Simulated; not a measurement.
Run report: MgNi3C, single-point calculation

System: MgNi3C (Pm-3m, 5 atoms in the cell).
Method: DFT r2SCAN, scalar-relativistic, plane waves, PAW, spin-polarised.

The structure derives from an entry of the Crystallography Open Database. It belongs to a series of runs on one base structure; here: volume 10.779 Å³/atom.

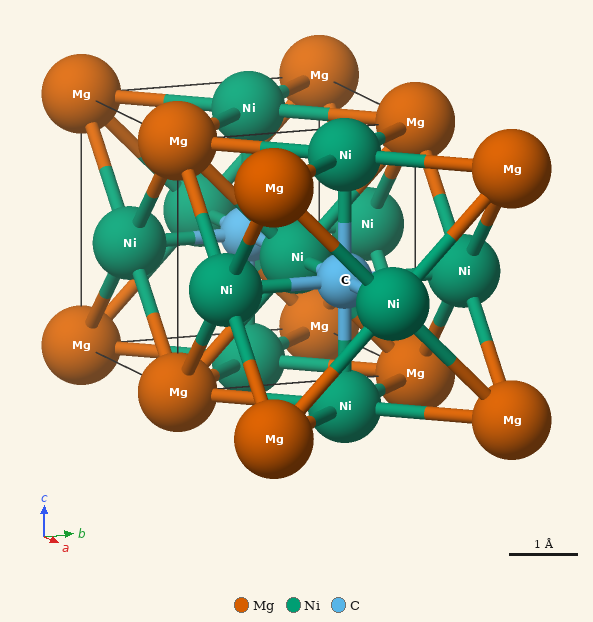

*The input geometry (ball-and-stick view of the cell of the calculation, repeated 2 × 1 × 1, seen slightly off an axis). An atom can appear more than once, as a periodic image.*

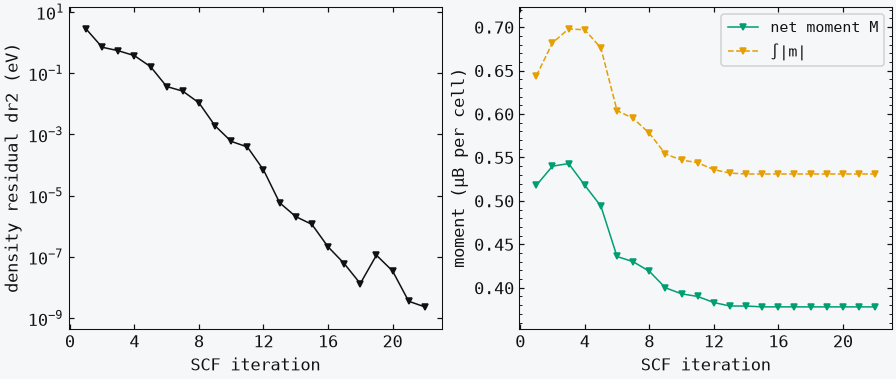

*Convergence of the self-consistent field: density residual dr2 and magnetic moment against the SCF iteration.*

The residual comes down, with one marked jump up, by a factor of about 8, at step 19. The net moment goes from 0.5 to 0.4 μB per cell.

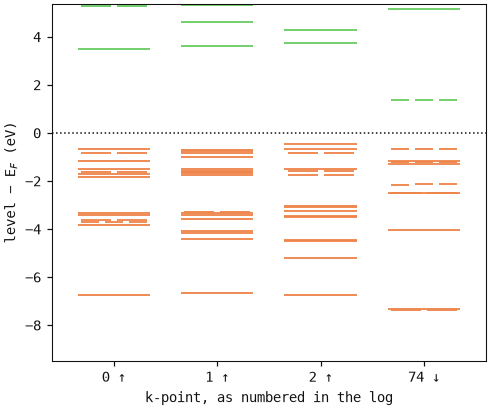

*Kohn–Sham levels near the Fermi level (dotted) at the few k-points that the log prints; levels within 0.02 eV of each other stand side by side.*

The system is metallic on the full mesh.

The input and output of the run follow.

Input:
```yaml
crystal:
  lattice:
    - [3.7773183994, 0.0, 0.0]
    - [0.0, 3.7773183994, 0.0]
    - [0.0, 0.0, 3.7773183994]
  atoms:
    - { symbol: Mg, position: [0.0, 0.0, 0.0] }
    - { symbol: Ni, position: [0.0, 0.5, 0.5], spin: -0.09 }
    - { symbol: Ni, position: [0.5, 0.0, 0.5], spin: 0.24 }
    - { symbol: Ni, position: [0.5, 0.5, 0.0], spin: 0.24 }
    - { symbol: C, position: [0.5, 0.5, 0.5] }
basis:
  ecutwfc: 500
  ecutrho_ratio: 4
kpoints:
  mp_grid: { grid: [8, 8, 8] }
hamiltonian:
  xc: r2scan
scf:
  occupations: { method: gaussian, width: 0.05 }
output:
  forces: true
  stress: true
  eigenvalues: true
  populations: true
magnetization:
  spin_polarized: true
```

Command:
```bash
dft run input.yaml --threads 4 --pin off --max-ram 7168MiB --backend cpu --events-out ev --progress --plain --runs-dir out
```

The program's output:
```
Engine: dft, aarch64-unknown-linux-gnu
Pseudopotentials: kind: paw
Pseudopotential: Mg, paw, valence charge 10, recommended cutoff 500 eV (meta_gga), Mg.paw
Pseudopotential: Ni, paw, valence charge 18, recommended cutoff 500 eV (meta_gga), Ni.paw
Pseudopotential: C, paw, valence charge 4, recommended cutoff 500 eV (meta_gga), C.paw
Functional definition: r2SCAN
  parameter k0 = 0.174
  parameter k1 = 0.065
  parameter a1 = 4.9479
  exchange = r2scan_x(k0 = k0, k1 = k1, a1 = a1)
  correlation = r2scan_c
Crystal: 5 atoms, lattice volume = 53.895 Å³
Basis set: ecut = 500 eV, 1357 PW (Γ), exchange–correlation on 120×120×120 points (64 copies of the dense FFT grid, shifted against one another)
Bands: 42, of which v1, the nominal top of the filled ones, is band 34 counted from 1 (33 counted from 0)
Symmetry: 16 space group operations
Space group: P4/mmm (ITA 123), of the structure as read, at distance tolerance 3.8e-5 Å
Magnetic group: BNS 123.339 (UNI 999), of the structure as read, at distance tolerance 3.8e-5 Å
k-points: 75 of 512
Non-local potential: Mg, projectors of the file, l = 0: 3, l = 1: 2, l = 2: 1
Non-local potential: Ni, projectors of the file, l = 0: 3, l = 1: 2, l = 2: 3, l = 3: 1
Non-local potential: C, projectors of the file, l = 0: 2, l = 1: 2, l = 2: 1
PAW form: soft (Blöchl's): semilocal exchange-correlation on the pseudo side does not see the compensation charge
PAW frozen core: Mg, regenerated for the run's functional (the file was generated under x = pbe(κ = 0.804, μ = 0.2195149727645171), c = pbe(β = 0.06672455060314922))
PAW frozen core: Ni, regenerated for the run's functional (the file was generated under x = pbe(κ = 0.804, μ = 0.2195149727645171), c = pbe(β = 0.06672455060314922))
PAW frozen core: C, regenerated for the run's functional (the file was generated under x = pbe(κ = 0.804, μ = 0.2195149727645171), c = pbe(β = 0.06672455060314922))
PAW one-centre angular grid: Mg, 302 points (default); XC on 224 Gauss nodes
PAW one-centre angular grid: Ni, 590 points (default); XC on 160 Gauss nodes
PAW one-centre angular grid: C, 302 points (default); XC on 239 of its mesh's 2573 points in the sphere
Initial density: superposition of atomic densities (chi_scale 0.1, normalization cell, long waves kept (reshape's long-wave potential 0.01 eV rms))
Starting moments: Σ|m| = 0.57 μB on 3 of 5 sites
Initial wavefunctions: pseudopotential atomic-orbital guess
Functional: x = r2scan, c = r2scan; τ floored in thin density (d = 2e-4 eV/Å³)
SCF iter   1: F=—  HF=-19710.128366 eV  |F-HF|=—  |Δ(HF+E_count)|=         —  Δρ=5.37e-2 (↑4.45e-2 ↓5.37e-2)  dr2=2.81e0  dr2_τ=9.56e-2  dr2_m=4.05e-2  M=0.518 μB ∫|m|=0.644 μB  β_m=0.91  ethr=3.10e-3  ⟨swp⟩=5.6  Hψ=21771  notcnv=0
Mixer restart at iter 1: flushing history
preconditioner: auto → Kerker (q_TF=auto, 2.836 Å⁻¹)  [metal: Δε(μ)=0.001 eV  Ē_g=8.197 eV  σ=0.050 eV  W_gap=0.01  n_scr=18 (ndim 8)  ℏωp=30.3 eV  f_vac=0.000  D(μ)=6.63/eV (n_scr^D=92)]
spin=Collinear: Kerker preconditioning applied to the charge; magnetization (m = ρ↑ − ρ↓) channel mixes plain (no charge-response kernel on spin).
SCF iter   2: F=—  HF=-19710.208141 eV  |F-HF|=—  |Δ(HF+E_count)|=   7.98e-2  Δρ=2.92e-2 (↑2.92e-2 ↓2.80e-2)  dr2=7.08e-1  dr2_τ=1.08e-2  dr2_m=3.68e-3  M=0.540 μB ∫|m|=0.682 μB  β_m=1.00  ethr=3.10e-3  ⟨swp⟩=2.9  Hψ=10771  notcnv=0  defer=352  κ⁻¹=1.0e0(r=1)
SCF iter   3: F=—  HF=-19711.628782 eV  |F-HF|=—  |Δ(HF+E_count)|=    1.42e0  Δρ=2.31e-2 (↑2.31e-2 ↓2.31e-2)  dr2=5.45e-1  dr2_τ=4.11e-3  dr2_m=5.32e-4  M=0.543 μB ∫|m|=0.698 μB  β_m=1.00  ethr=1.04e-3  ⟨swp⟩=2.5  Hψ=7697  notcnv=0  defer=356  κ⁻¹=1.6e-2(r=2)
SCF iter   4: F=—  HF=-19713.890907 eV  |F-HF|=—  |Δ(HF+E_count)|=    2.26e0  Δρ=1.45e-2 (↑1.33e-2 ↓1.45e-2)  dr2=3.76e-1  dr2_τ=6.57e-4  dr2_m=5.45e-4  M=0.518 μB ∫|m|=0.697 μB  β_m=1.00  ethr=8.01e-4  ⟨swp⟩=3.1  Hψ=10494  notcnv=0  defer=356  κ⁻¹=1.9e-3(r=3)
SCF iter   5: F=—  HF=-19714.469924 eV  |F-HF|=—  |Δ(HF+E_count)|=   5.79e-1  Δρ=7.19e-3 (↑7.19e-3 ↓6.74e-3)  dr2=1.64e-1  dr2_τ=2.55e-4  dr2_m=9.26e-5  M=0.494 μB ∫|m|=0.676 μB  β_m=1.00  ethr=5.53e-4  ⟨swp⟩=2.9  Hψ=10315  notcnv=0  defer=366  κ⁻¹=6.0e-4(r=4)
SCF iter   6: F=—  HF=-19714.458045 eV  |F-HF|=—  |Δ(HF+E_count)|=         —  Δρ=5.83e-3 (↑5.83e-3 ↓4.10e-3)  dr2=3.69e-2  dr2_τ=6.94e-5  dr2_m=2.82e-3  M=0.436 μB ∫|m|=0.604 μB  β_m=1.00  ethr=2.41e-4  ⟨swp⟩=2.6  Hψ=9877  notcnv=0  defer=366
Mixer restart at iter 6: flushing history
SCF iter   7: F=—  HF=-19714.471133 eV  |F-HF|=—  |Δ(HF+E_count)|=   1.31e-2  Δρ=4.18e-3 (↑4.18e-3 ↓3.75e-3)  dr2=2.60e-2  dr2_τ=5.16e-5  dr2_m=8.91e-5  M=0.430 μB ∫|m|=0.595 μB  β_m=1.00  ethr=5.43e-5  ⟨swp⟩=2.0  Hψ=8369  notcnv=0  defer=371  κ⁻¹=1.0e0(r=1)
SCF iter   8: F=—  HF=-19714.490641 eV  |F-HF|=—  |Δ(HF+E_count)|=   1.95e-2  Δρ=2.61e-3 (↑2.61e-3 ↓2.42e-3)  dr2=1.08e-2  dr2_τ=4.15e-5  dr2_m=2.19e-5  M=0.419 μB ∫|m|=0.578 μB  β_m=1.00  ethr=3.83e-5  ⟨swp⟩=2.2  Hψ=8988  notcnv=0  defer=371  κ⁻¹=2.4e-1(r=2)
SCF iter   9: F=—  HF=-19714.494410 eV  |F-HF|=—  |Δ(HF+E_count)|=   3.77e-3  Δρ=1.18e-3 (↑1.18e-3 ↓9.88e-4)  dr2=1.92e-3  dr2_τ=1.53e-5  dr2_m=2.67e-5  M=0.400 μB ∫|m|=0.554 μB  β_m=1.00  ethr=1.59e-5  ⟨swp⟩=2.2  Hψ=12277  notcnv=0  defer=371  κ⁻¹=2.0e-2(r=3)
SCF iter  10: F=—  HF=-19714.494356 eV  |F-HF|=—  |Δ(HF+E_count)|=   5.39e-5  Δρ=6.44e-4 (↑5.75e-4 ↓6.44e-4)  dr2=5.95e-4  dr2_τ=3.71e-6  dr2_m=6.53e-6  M=0.393 μB ∫|m|=0.547 μB  β_m=1.00  ethr=2.83e-6  ⟨swp⟩=2.0  Hψ=8761  notcnv=0  defer=371  κ⁻¹=1.3e-2(r=4)
SCF iter  11: F=—  HF=-19714.494675 eV  |F-HF|=—  |Δ(HF+E_count)|=   3.19e-4  Δρ=5.21e-4 (↑4.55e-4 ↓5.21e-4)  dr2=3.92e-4  dr2_τ=9.45e-7  dr2_m=1.88e-6  M=0.390 μB ∫|m|=0.544 μB  β_m=1.00  ethr=8.75e-7  ⟨swp⟩=2.0  Hψ=8335  notcnv=0  defer=371  κ⁻¹=1.2e-3(r=5)
SCF iter  12: F=—  HF=-19714.494917 eV  |F-HF|=—  |Δ(HF+E_count)|=   2.42e-4  Δρ=3.33e-4 (↑2.41e-4 ↓3.33e-4)  dr2=6.99e-5  dr2_τ=6.54e-7  dr2_m=1.82e-5  M=0.383 μB ∫|m|=0.536 μB  β_m=1.00  ethr=5.77e-7  ⟨swp⟩=2.0  Hψ=10061  notcnv=0  defer=371  κ⁻¹=3.7e-4(r=6)
SCF iter  13: F=—  HF=-19714.494957 eV  |F-HF|=—  |Δ(HF+E_count)|=   4.03e-5  Δρ=8.46e-5 (↑6.24e-5 ↓8.46e-5)  dr2=5.91e-6  dr2_τ=4.32e-8  dr2_m=7.66e-7  M=0.379 μB ∫|m|=0.532 μB  β_m=1.00  ethr=1.03e-7  ⟨swp⟩=2.0  Hψ=10612  notcnv=0  defer=371  κ⁻¹=2.1e-4(r=7)
SCF iter  14: F=—  HF=-19714.494960 eV  |F-HF|=—  |Δ(HF+E_count)|=   2.91e-6  Δρ=4.48e-5 (↑3.99e-5 ↓4.48e-5)  dr2=2.08e-6  dr2_τ=2.47e-8  dr2_m=3.52e-8  M=0.379 μB ∫|m|=0.531 μB  β_m=1.00  ethr=8.69e-9  ⟨swp⟩=2.1  Hψ=10240  notcnv=0  defer=371  κ⁻¹=3.8e-5(r=8)
SCF iter  15: F=—  HF=-19714.494961 eV  |F-HF|=—  |Δ(HF+E_count)|=   1.56e-6  Δρ=3.37e-5 (↑3.37e-5 ↓2.97e-5)  dr2=1.16e-6  dr2_τ=3.55e-9  dr2_m=2.57e-8  M=0.378 μB ∫|m|=0.531 μB  β_m=1.00  ethr=3.06e-9  ⟨swp⟩=2.0  Hψ=10423  notcnv=0  defer=371  κ⁻¹=1.7e-5(r=8)
SCF iter  16: F=—  HF=-19714.494962 eV  |F-HF|=—  |Δ(HF+E_count)|=   8.89e-7  Δρ=1.48e-5 (↑1.48e-5 ↓1.35e-5)  dr2=2.15e-7  dr2_τ=1.37e-9  dr2_m=4.93e-9  M=0.378 μB ∫|m|=0.531 μB  β_m=1.00  ethr=1.71e-9  ⟨swp⟩=2.6  Hψ=10934  notcnv=0  defer=371  κ⁻¹=5.1e-6(r=8)
SCF iter  17: F=—  HF=-19714.494963 eV  |F-HF|=—  |Δ(HF+E_count)|=   3.38e-7  Δρ=8.01e-6 (↑8.01e-6 ↓6.76e-6)  dr2=6.11e-8  dr2_τ=3.30e-10  dr2_m=3.01e-9  M=0.378 μB ∫|m|=0.531 μB  β_m=1.00  ethr=3.16e-10  ⟨swp⟩=2.0  Hψ=11436  notcnv=0  defer=371  κ⁻¹=7.7e-6(r=8)
SCF iter  18: F=—  HF=-19714.494963 eV  |F-HF|=—  |Δ(HF+E_count)|=   7.44e-8  Δρ=5.34e-6 (↑2.75e-6 ↓5.34e-6)  dr2=1.35e-8  dr2_τ=7.14e-11  dr2_m=1.97e-9  M=0.378 μB ∫|m|=0.531 μB  β_m=1.00  ethr=8.98e-11  ⟨swp⟩=2.0  Hψ=11202  notcnv=0  defer=371  κ⁻¹=1.3e-5(r=8)
SCF iter  19: F=—  HF=-19714.494963 eV  |F-HF|=—  |Δ(HF+E_count)|=   3.07e-8  Δρ=1.07e-5 (↑8.11e-6 ↓1.07e-5)  dr2=1.14e-7  dr2_τ=2.49e-10  dr2_m=6.54e-9  M=0.378 μB ∫|m|=0.531 μB  β_m=1.00  ethr=1.98e-11  ⟨swp⟩=2.0  Hψ=10200  notcnv=0  defer=371  κ⁻¹=6.1e-6(r=8)
SCF iter  20: F=—  HF=-19714.494963 eV  |F-HF|=—  |Δ(HF+E_count)|=  9.17e-10  Δρ=6.56e-6 (↑4.74e-6 ↓6.56e-6)  dr2=3.49e-8  dr2_τ=1.32e-10  dr2_m=3.56e-9  M=0.378 μB ∫|m|=0.531 μB  β_m=1.00  ethr=1.98e-11  ⟨swp⟩=8.7  Hψ=25332  notcnv=0  κ⁻¹=3.2e-6(r=8)
SCF iter  21: F=—  HF=-19714.494963 eV  |F-HF|=—  |Δ(HF+E_count)|=   1.35e-8  Δρ=2.40e-6 (↑2.40e-6 ↓1.96e-6)  dr2=3.57e-9  dr2_τ=2.08e-11  dr2_m=1.29e-9  M=0.378 μB ∫|m|=0.531 μB  β_m=1.00  ethr=1.98e-11  ⟨swp⟩=4.0  Hψ=19937  notcnv=0  κ⁻¹=5.6e-6(r=8)
SCF iter  22: F=-19714.494963 eV  HF=-19714.494963 eV  |F-HF|=7.33e-9  |Δ(HF+E_count)|=   8.47e-9  Δρ=1.76e-6 (↑1.35e-6 ↓1.76e-6)  dr2=2.34e-9  dr2_τ=7.04e-12  dr2_m=3.92e-10  M=0.378 μB ∫|m|=0.531 μB  ethr=5.26e-12  ⟨swp⟩=3.3  Hψ=17353  notcnv=0
SCF 1 converged in 22 iterations: F = -19714.494963 eV  dr2 = 2.34e-9
  greatest PAW one-centre occupation: 1.001 electrons in one spin orbital (limit 2), on the Ni atom at site 2 (counted from 0), in its partial waves of l = 1
this state was not tested for a lower state beside it, because the mixer in use, unlike msr1, does not test its closes by its own steps (another_mixer; see scf.mixing.algorithm and scf.lower_state_search)
SCF converged after 22 iterations
Magnetization: 0.3776 μB (34.1888 up, 33.8112 down)
Absolute magnetization: 0.5333 μB (∫|ρ↑−ρ↓|, with the PAW one-centre terms)
Spin contamination: 0.0338 ħ² per cell (⟨S²⟩ above its minimum at these occupations)
Per-site moments (μB) at R_I (Å): [(-0.001598109280809433, 1.101774075153038), (-0.04855567731388698, 0.77907191987625), (0.19549096575500713, 0.77907191987625), (0.19549096575500682, 0.77907191987625), (0.02782988304601718, 0.77907191987625)]
Free energy (F): -19714.494963 eV
Harris-Foulkes:  -19714.494963 eV  (|F-HF|=7.33e-9)
Internal energy: -19714.489369 eV  (E = F + TS)
E sigma→0 (E₀):  -19714.492166 eV
Entropy (-TS):   -0.005594 eV (-1.119 meV/atom)
Fermi energy:    14.869517 eV
--- Per-component energies (eV) ---
  E_band       = -1355.948301
  E_kinetic    = 1017.633081
  E_local      = -13125.067417  (includes V_loc(G=0)·N_el)
  E_nonlocal   = 2048.802526
  E_hartree    = 5434.927349
  E_xc         = -312.243318
  E_vxc        = -458.596653  (∫ρ·V_xc dr)
  E_paw        = -5334.700887  (= ΣΔE_a)
  E_vpaw       = -1741.310140  (= ΣTr[D̂ρ^β])
  E_aug_tail   = 0.000746  (compensation charges beyond the density's cutoff)
  E_vtau       = 32.739649  (kinetic-family band-sum trace: ∫τ·v_τ [+ j·A + Jᵃ·Aᵃ] dr)
  E_ewald      = -9442.890261
  E_core_change = -0.951188  (= ΣΔE_core)
  E_smearing   = -0.005594  (= −TS)
  E_closure    = -0.000000  (closes the sum)
  Σ components = -19714.494963   (vs F -19714.494963, Δ=0.00e0)
--- Forces (eV/Å), atoms counted from 1 ---
  atom   1  Mg    -0.00000000     0.00000000     0.00000000
  atom   2  Ni     0.00000000    -0.00000000     0.00000000
  atom   3  Ni     0.00000000     0.00000000     0.00000000
  atom   4  Ni     0.00000000     0.00000000     0.00000000
  atom   5  C      0.00000000     0.00000000     0.00000000
  max |Σ_I F_I| component: 1.70e-29 eV/Å
--- Stress (GPa, compression-positive) ---
        1.709159       0.000000       0.000000
        0.000000       0.572901       0.000000
        0.000000       0.000000       0.572901
  P = ⅓ Tr σ = 0.9517 GPa (9.517 kbar)
--- Band table (eV; the first three rows and the last of 150) ---
  k-point 0 ↑: bands = ["-92.3032", "-92.2938", "-91.9910", "-63.1388", "-51.6665", "-51.6665", "-51.3159", "-51.0654", "-51.0654", "-50.9571", "-50.9507", "-50.7352", "-50.7352", "-28.2473", "-28.2470", "-28.2470", "0.3004", "8.1469", "11.0570", "11.1592", "11.1668", "11.1668", "11.2526", "11.2526", "11.4483", "11.5308", "13.0338", "13.1415", "13.2259", "13.2259", "13.3858", "13.7185", "14.0393", "14.0393", "14.2215", "18.3457", "20.1546", "20.1680", "20.5445", "20.5445", "20.5498", "27.3134"]
  k-point 1 ↑: bands = ["-92.3028", "-92.2941", "-91.9910", "-63.1388", "-51.6664", "-51.6662", "-51.3156", "-51.0656", "-51.0655", "-50.9570", "-50.9510", "-50.7354", "-50.7352", "-28.2475", "-28.2473", "-28.2470", "0.4024", "8.1998", "10.4671", "10.7137", "10.7793", "11.2818", "11.4402", "11.5323", "11.5767", "11.5960", "13.1020", "13.1949", "13.2515", "13.2741", "13.3847", "13.8509", "14.0392", "14.1296", "14.1698", "18.4705", "19.4764", "20.2158", "20.6177", "20.6248", "21.6763", "26.2122"]
  k-point 2 ↑: bands = ["-92.3018", "-92.2951", "-91.9910", "-63.1387", "-51.6659", "-51.6655", "-51.3149", "-51.0662", "-51.0659", "-50.9567", "-50.9520", "-50.7358", "-50.7352", "-28.2487", "-28.2474", "-28.2470", "0.6722", "8.1110", "9.6849", "10.3597", "10.4097", "11.3567", "11.4278", "11.6261", "11.7990", "11.8382", "13.1010", "13.1155", "13.2812", "13.2925", "13.3606", "14.0214", "14.0388", "14.2095", "14.3977", "18.5976", "19.1466", "20.3986", "20.7750", "20.7898", "23.4465", "24.6160"]
  k-point 74 ↓: bands = ["-92.0731", "-91.9792", "-91.9792", "-63.1386", "-51.4467", "-51.3068", "-51.2565", "-50.8114", "-50.8114", "-50.7510", "-50.7217", "-50.7217", "-50.6890", "-28.2511", "-28.2485", "-28.2485", "2.9328", "7.4812", "7.4812", "7.5230", "10.8114", "12.3568", "12.3568", "12.3847", "12.7204", "12.7265", "12.7265", "13.5773", "13.6663", "13.6663", "13.6705", "13.6900", "14.1973", "14.2146", "14.2146", "16.2213", "16.2213", "16.2391", "20.0092", "25.1662", "25.1662", "25.1905"]
--- Löwdin populations: 5 sites ---
  site symbol       q [e]    m [muB]
     0     Mg      8.9078    -0.0072
     1     Ni     17.7154    -0.0420
     2     Ni     17.6986     0.1895
     3     Ni     17.6986     0.1895
     4      C      5.0502     0.0592
  spilling = 0.013669 (of n_electrons = 68.000000)
```

File populations.tsv:
```
# site	symbol	l	j	q_up	q_dn
# orbitals = lowdin
# n_electrons = 68.000000
# spilling = 0.013669
0	Mg	0_2S	-	0.998144	0.998149
0	Mg	0_3S	-	0.452235	0.459439
0	Mg	1_2P	-	2.999908	2.999906
1	Ni	0_3S	-	0.996151	0.996140
1	Ni	0_4S	-	0.388489	0.385017
1	Ni	1_3P	-	2.997989	2.997796
1	Ni	2_3D	-	4.454067	4.499715
2	Ni	0_3S	-	0.996136	0.996132
2	Ni	0_4S	-	0.389939	0.381489
2	Ni	1_3P	-	2.997992	2.997853
2	Ni	2_3D	-	4.559958	4.379095
3	Ni	0_3S	-	0.996136	0.996132
3	Ni	0_4S	-	0.389939	0.381489
3	Ni	1_3P	-	2.997992	2.997853
3	Ni	2_3D	-	4.559958	4.379095
4	C	0_2S	-	0.721894	0.718015
4	C	1_2P	-	1.832797	1.777475
```

Key numbers:

| quantity | value |
| --- | --- |
| outcome | converged |
| space group (tolerance 0.01 Å) | Pm-3m (221) |
| electrons treated | 68 |
| free energy | −19714.4950 eV |
| Fermi energy | 14.870 eV |
| gap on the k-point mesh | none (metallic) |
| net moment of the cell | 0.38 μB |
| integrated absolute moment | 0.53 μB |
| pressure | 0.95 GPa |
| largest force (length of the vector) | under 0.001 eV/Å |
| hardware | 4 threads of Arm Neoverse V2, 24 GiB of memory available, shared host |
| wall time | 26 s (CPU time 1.7 min) |
| peak memory | 0.74 GiB |

Remarks:

Warnings of the run: the state was not tested for a lower one.
